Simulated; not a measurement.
Single-point calculation of ZrAl12Ga11N24 (part 1 of 2)

The run: single-point calculation of ZrAl12Ga11N24 (defect cell, 48 atoms in the cell). Method and program: DFT PBE, scalar-relativistic, plane waves, PAW, spin-polarised.

The structure derives from a Materials Project entry.

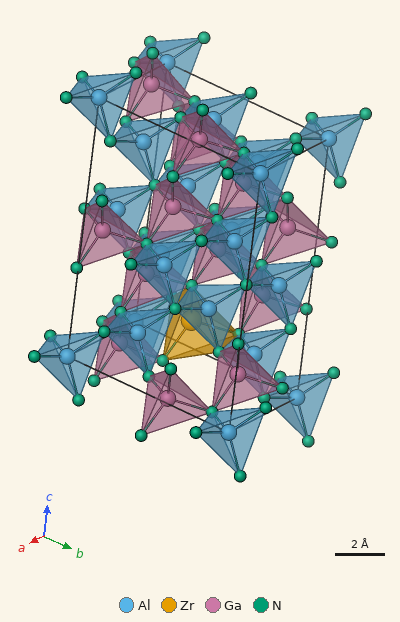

The input geometry (polyhedral view of the cell of the calculation, seen slightly off an axis; polyhedra are completed across the faces of the cell). An atom can appear more than once, as a periodic image.

Input file
```yaml
crystal:
  lattice:
    - [-4.717924, 2.723895, 5.096894]
    - [4.717924, -2.723895, 5.096894]
    - [4.717924, 8.171684, -5.096893]
  atoms:
    - { symbol: Al, position: [0.5039518629, 0.4992684979, -0.004531986] }
    - { symbol: Al, position: [0.99788126, 0.9976448032, -0.000206836] }
    - { symbol: Al, position: [0.8331960454, 0.3321907125, 0.16683758] }
    - { symbol: Al, position: [0.3322009381, 0.8418172415, 0.1667526988] }
    - { symbol: Al, position: [0.1647083988, 0.1644572118, 0.3338812879] }
    - { symbol: Al, position: [0.6750741473, 0.670493324, 0.3379776158] }
    - { symbol: Al, position: [0.5005604311, 0.9996907565, 0.5010163895] }
    - { symbol: Al, position: [1.0010473986, 0.4997439448, 0.500564708] }
    - { symbol: Al, position: [0.8338967389, 0.8328095665, 0.6672654328] }
    - { symbol: Al, position: [0.3334000387, 0.3322347117, 0.6662589022] }
    - { symbol: Al, position: [0.1662432328, 0.6655364489, 0.8323716814] }
    - { symbol: Al, position: [0.6672151243, 0.165944697, 0.8329286043] }
    - { symbol: Zr, position: [0.2692400598, 0.4265491845, 0.1669954063], spin: 0.18 }
    - { symbol: Ga, position: [0.7462998904, 0.9147410072, 0.1666567691] }
    - { symbol: Ga, position: [0.5865989668, 0.2475299654, 0.3373945984] }
    - { symbol: Ga, position: [0.0801856559, 0.7524977496, 0.3350514097] }
    - { symbol: Ga, position: [0.9150293015, 0.083222875, 0.5007582893] }
    - { symbol: Ga, position: [0.4170886174, 0.5851358084, 0.5073804302] }
    - { symbol: Ga, position: [0.2481729627, 0.9154331958, 0.6662496207] }
    - { symbol: Ga, position: [0.7487015696, 0.4159026254, 0.6672294261] }
    - { symbol: Ga, position: [0.5809246298, 0.7493027256, 0.8326635968] }
    - { symbol: Ga, position: [0.0763922949, 0.2445413101, 0.8260809769] }
    - { symbol: Ga, position: [0.9114855682, 0.5840684459, -0.0019382019] }
    - { symbol: Ga, position: [0.4156972133, 0.0773440666, -0.0038829178] }
    - { symbol: "N", position: [0.0535864101, 0.2170260304, 0.1669103067] }
    - { symbol: "N", position: [0.5484172284, 0.7155560803, 0.1666759903] }
    - { symbol: "N", position: [0.3907657384, 0.0585643753, 0.3360212582] }
    - { symbol: "N", position: [0.892410402, 0.5554529452, 0.33358575] }
    - { symbol: "N", position: [0.7244943545, 0.8920733219, 0.5021395082] }
    - { symbol: "N", position: [0.2227396204, 0.3886815276, 0.5003081267] }
    - { symbol: "N", position: [0.0561117212, 0.7226109996, 0.6663356656] }
    - { symbol: "N", position: [0.5565228585, 0.2229062292, 0.667096206] }
    - { symbol: "N", position: [0.3890711122, 0.5567102345, 0.8313436582] }
    - { symbol: "N", position: [0.8892432734, 0.0552472389, 0.8332933402] }
    - { symbol: "N", position: [0.725638039, 0.3885230621, -5.36349e-05] }
    - { symbol: "N", position: [0.2216182882, 0.8893619453, -0.0024766371] }
    - { symbol: "N", position: [0.316856988, 0.3058716229, -0.017520423] }
    - { symbol: "N", position: [0.809235394, 0.8148117991, -0.0005549287] }
    - { symbol: "N", position: [0.6439040609, 0.1476638972, 0.1666890163] }
    - { symbol: "N", position: [0.1398247067, 0.6664524486, 0.1663511413], spin: 0.01 }
    - { symbol: "N", position: [0.9763675671, 0.9818468912, 0.3338987248] }
    - { symbol: "N", position: [0.5014605267, 0.4895613775, 0.3510327925] }
    - { symbol: "N", position: [0.314323163, 0.8141235725, 0.4998370833] }
    - { symbol: "N", position: [0.8174833781, 0.31529093, 0.5025044701] }
    - { symbol: "N", position: [0.6507284548, 0.6491164466, 0.6700262343] }
    - { symbol: "N", position: [0.1474327312, 0.1458058947, 0.6634275259] }
    - { symbol: "N", position: [0.9812189798, 0.4810617749, 0.8335367536] }
    - { symbol: "N", position: [0.4816146116, 0.9796863319, 0.8310268995] }
magnetization:
  spin_polarized: true
basis:
  ecutwfc: 420
  fft_grid_basis: typed
kpoints:
  mp_grid: { grid: [2, 2, 2] }
hamiltonian:
  xc: pbe
  pseudopotentials: { kind: paw }
scf:
  occupations: { method: gaussian, width: 0.05 }
  n_extra_bands: 18
output:
  forces: true
  stress: false
  eigenvalues: true
  bader: false
  write_density: false
  volumetric_format: npy
  populations: true
  band_densities:
    - { e_range: [-0.25, 0.25] }
    - { e_range: [-1.2, 0.0] }
    - { e_range: [0.0, 1.2] }
  dos:
    e_range: [-30, 8]
    de: 0.02
    method: { smearing: { sigma: 0.03, scheme: gaussian } }
    projected: { site_lists: { Al: [Al], Ga: [Ga], "N": ["N"], Zr: [Zr] } }
checkpoint:
  read: start.run
  write: ck
  compress: false
  write_wavefunctions: false
  write_every: 100000
```

Run on 4 threads of Arm Neoverse V2, 24 GiB of memory available, shared host.

Launch command:
```bash
dft run input.yaml --threads 4 --pin off --max-ram 10240MiB --backend cpu --events-out ev --progress --plain --runs-dir out
```

The program's output
```
Warning: the band count 174 (scf.n_extra_bands) hosts the net moment |M| = 0.1900 μB (N_el = 311) but caps the reachable moment at 2·n_bands − N_el = 37.0000 μB, below the 204 bands that the automatic rule leaves for it — a moment growing past the seed, or the majority channel's smearing tail, pins there with fewer empty majority states than that count leaves; raise or omit scf.n_extra_bands unless the cap is intended
Warning: checkpoint.read: spin seed differs: saved b94bb72db207…, current 2100b1c05184…; the loaded state replaces the seed-built initial guess (but the starting_ns of a DFT+U solve that opens without the state's occupation matrices), so the run may converge into the producing seed's basin, or, where the symmetry group that follows from this deck's starting moments and starting_ns does not hold the saved magnetisation, lose that magnetisation at its first build. Where atoms have moved since the state was saved, this difference can also decide whether moments are moved with them. A self-consistent run of this deck without the state starts from its starting moments and, under a DFT+U term, its starting_ns
scf.n_extra_bands = 18 over 156 filled bands (N_el = 311.0): the run solves 174 bands
Engine: dft, aarch64-unknown-linux-gnu
Pseudopotentials: kind: paw
Pseudopotential: Al, paw, valence charge 3, recommended cutoff 420 eV (normal), Al.paw
Pseudopotential: Zr, paw, valence charge 12, recommended cutoff 420 eV (normal), Zr.paw
Pseudopotential: Ga, paw, valence charge 13, recommended cutoff 420 eV (normal), Ga.paw
Pseudopotential: N, paw, valence charge 5, recommended cutoff 420 eV (normal), N.paw
Functional definition: PBE
  parameter kappa = 0.804
  parameter beta = 0.06672455060314922
  exchange = pbe_x(kappa = kappa, mu = beta*pi^2/3)
  correlation = pbe_c(beta = beta)
Crystal: 48 atoms, lattice volume = 524.007 Å³
Basis set: ecut = 420 eV, 10241 PW (Γ), exchange–correlation on 100×100×144 points (8 copies of the dense FFT grid, shifted against one another)
Bands: 174, of which v1, the nominal top of the filled ones, is band 156 counted from 1 (155 counted from 0)
Symmetry: 1 space group operations
Space group: P1 (ITA 1), of the structure as read, at distance tolerance 8.1e-5 Å
Magnetic group: BNS 1.1 (UNI 1), of the structure as read, at distance tolerance 8.1e-5 Å
k-points: 8
Non-local potential: Al, projectors of the file, l = 0: 2, l = 1: 2, l = 2: 1
Non-local potential: Zr, projectors of the file, l = 0: 3, l = 1: 2, l = 2: 2, l = 3: 2
Non-local potential: Ga, projectors of the file, l = 0: 2, l = 1: 2, l = 2: 3, l = 3: 1
Non-local potential: N, projectors of the file, l = 0: 2, l = 1: 2, l = 2: 1
PAW form: soft (Blöchl's): semilocal exchange-correlation on the pseudo side does not see the compensation charge
PAW one-centre angular grid: Al, 110 points (default); XC on 64 Gauss nodes
PAW one-centre angular grid: Zr, 590 points (default); XC on 64 Gauss nodes
PAW one-centre angular grid: Ga, 590 points (default); XC on 64 Gauss nodes
PAW one-centre angular grid: N, 110 points (default); XC on 64 Gauss nodes
Initial density: read from a saved state, or passed on in memory by an earlier SCF of this step, an earlier step, the calling program or the single point that the run made first
Stability of the state it starts from, as read at its close in the collinear treatment: not read negative (Ritz values of 1 − χ₀K, real part plus size of imaginary part, from 0.96 to 0.99, by its mixing steps under no symmetry); its run was given moments
Starting moments: Σ|m| = 0.19 μB on 2 of 48 sites; this step starts from the density that it was given
Initial wavefunctions: pseudopotential atomic-orbital guess
Functional: x = pbe(κ = 0.804, μ = 0.2195149727645171), c = pbe(β = 0.06672455060314922)
iter 1 solved again at ethr=5.10e-8 eV; its pass at ethr=3.10e-3 eV (dr2=1.59e-4 eV) is discarded
SCF iter   1: F=—  HF=-61505.486659 eV  |F-HF|=—  |Δ(HF+E_count)|=         —  Δρ=9.79e-7 (↑9.79e-7 ↓9.69e-7)  dr2=1.84e-8  dr2_m=1.04e-10  M=0.750 μB ∫|m|=0.820 μB  β_m=0.30  ethr=5.10e-8  ⟨swp⟩=4.0  Hψ=20754  notcnv=0
eigensolver tolerance schedule: the retry pair's looser diagonalisation over-reported the residual by 8643.18 of it (diagonalisation noise at 0.17 of the residual, at the tolerance the schedule requests for it); recorded, not acted on — ethr = c·dr2/N_el stays at c = 1.0e-1
preconditioner: auto → Resta (q_TF=auto, 2.501 Å⁻¹)  ε∞=5.3  [insulator: Δε(μ)=0.100 eV  Ē_g=13.574 eV  σ=0.050 eV  W_gap=0.83  n_scr=134 (ndim 8)  ℏωp=28.2 eV  f_vac=0.000  D(μ)=1.96/eV (n_scr^D=2)  ε∞_Penn≈5.3]
spin=Collinear: Resta preconditioning applied to the charge; magnetization (m = ρ↑ − ρ↓) channel mixes plain (no charge-response kernel on spin).
SCF iter   2: F=—  HF=-61505.487117 eV  |F-HF|=—  |Δ(HF+E_count)|=   4.58e-4  Δρ=6.36e-7 (↑6.36e-7 ↓6.12e-7)  dr2=8.27e-9  dr2_m=9.42e-11  M=0.750 μB ∫|m|=0.820 μB  β_m=0.53  ethr=5.90e-12  ⟨swp⟩=6.8  Hψ=10414  notcnv=0
SCF iter   3: F=-61505.487117 eV  HF=-61505.487117 eV  |F-HF|=4.37e-10  |Δ(HF+E_count)|=   2.11e-9  Δρ=2.65e-7 (↑2.65e-7 ↓2.51e-7)  dr2=1.33e-9  dr2_m=1.15e-11  M=0.750 μB ∫|m|=0.820 μB  ethr=2.66e-12  ⟨swp⟩=1.0  Hψ=8121  notcnv=0
SCF 1 converged in 3 iterations: F = -61505.487117 eV  dr2 = 1.33e-9
  greatest PAW one-centre occupation: 0.996 electrons in one spin orbital (limit 2), on the Zr atom at site 12 (counted from 0), in its partial waves of l = 0
NSCF: frozen V_eff on 8 k-points
SCF converged after 3 iterations
Magnetization: 0.7500 μB (155.8750 up, 155.1250 down)
Absolute magnetization: 0.8209 μB (∫|ρ↑−ρ↓|, with the PAW one-centre terms)
Spin contamination: 0.0020 ħ² per cell (⟨S²⟩ above its minimum at these occupations)
Per-site moments (μB) at R_I (Å): [(0.0011885117268328478, 0.7744458516396912), (0.0012621603319349865, 0.7804013802776782), (0.003528949885109942, 0.7850782568074598), (0.00228373207185054, 0.7732668737747775), (0.0011489011714064187, 0.7800561820908896), (0.0011000559221581864, 0.7747123297742181), (0.00036708607582920384, 0.7792427715383156), (0.0001861228212865444, 0.7778618218008844), (0.00012070656738887717, 0.7771943313284246), (0.00012912443451122246, 0.7770771874058617), (0.0003543208178941339, 0.779323656303109), (0.00018259920674135684, 0.7778600287510647), (0.18357980644634936, 0.8440181288506065), (0.0006250881962852421, 0.7952837602242852), (0.00140939501225688, 0.7913307740631857), (0.002145809954932456, 0.7923666157193842), (0.00048693974536252656, 0.7898815831601756), (0.003792598912084431, 0.7916191785869243), (0.0001465832349673152, 0.7945625794495796), (0.0001453552540514208, 0.7947091112488671), (0.000505969883907613, 0.7899202776037438), (0.0038629147885408965, 0.7912463562645511), (0.002365384924247283, 0.791404943704616), (0.0012876947542646909, 0.7916008803411105), (0.0016847564900287848, 0.7807944280675669), (-0.0005625977393570607, 0.7925560973846685), (0.0030749446930567314, 0.781114016498532), (-0.000897803577466898, 0.7800623982408091), (0.0008436894972707893, 0.780005495212314), (0.002420743758417698, 0.7832188692992497), (-9.669012053071057e-6, 0.783660201005639), (-1.0514710047039052e-5, 0.7836589863157728), (0.0009407357568793753, 0.779974689670887), (0.0023049415626121635, 0.7832594547819874), (-0.0008129906439522197, 0.7800520624406243), (0.0030286260555252185, 0.7810179125109926), (-0.0019404223803380022, 0.7744458516396912), (0.003707101090409695, 0.7804013802776782), (0.0016082159347779435, 0.7857031918788409), (0.007009889984971001, 0.7732668737747775), (0.003419976743820246, 0.7800561820908896), (-0.002918996873982108, 0.7747123297742181), (0.0008537942125922982, 0.7792427715383156), (0.0002142681262562247, 0.7778618218008844), (0.0012709902072733771, 0.7771943313284246), (0.0014385637171693561, 0.7770771874058617), (0.0007721137950464227, 0.779323656303109), (0.0003159871117916666, 0.7778600287510647)]
Free energy (F): -61505.487117 eV
Harris-Foulkes:  -61505.487117 eV  (|F-HF|=4.37e-10)
Internal energy: -61505.484661 eV  (E = F + TS)
E sigma→0 (E₀):  -61505.485889 eV
Entropy (-TS):   -0.002456 eV (-0.051 meV/atom)
Fermi energy:    12.568741 eV
--- Per-component energies (eV) ---
  E_band       = 4.448506
  E_kinetic    = 5116.687471
  E_local      = -29365.947227  (includes V_loc(G=0)·N_el)
  E_nonlocal   = 6010.724470
  E_hartree    = 13239.499879
  E_xc         = -2868.588412
  E_vxc        = -3049.110894  (∫ρ·V_xc dr)
  E_paw        = -33545.949561  (= ΣΔE_a)
  E_vpaw       = -5186.909249  (= ΣTr[D̂ρ^β])
  E_aug_tail   = 0.001754  (compensation charges beyond the density's cutoff)
  E_ewald      = -20091.913035
  E_smearing   = -0.002456  (= −TS)
  E_closure    = -0.000000  (closes the sum)
  Σ components = -61505.487117   (vs F -61505.487117, Δ=0.00e0)
```

The run behind this (48 atoms in its input, 3 SCF iterations) took 2 min on 4 threads of Arm Neoverse V2. The machine was shared, and the program was a development build.
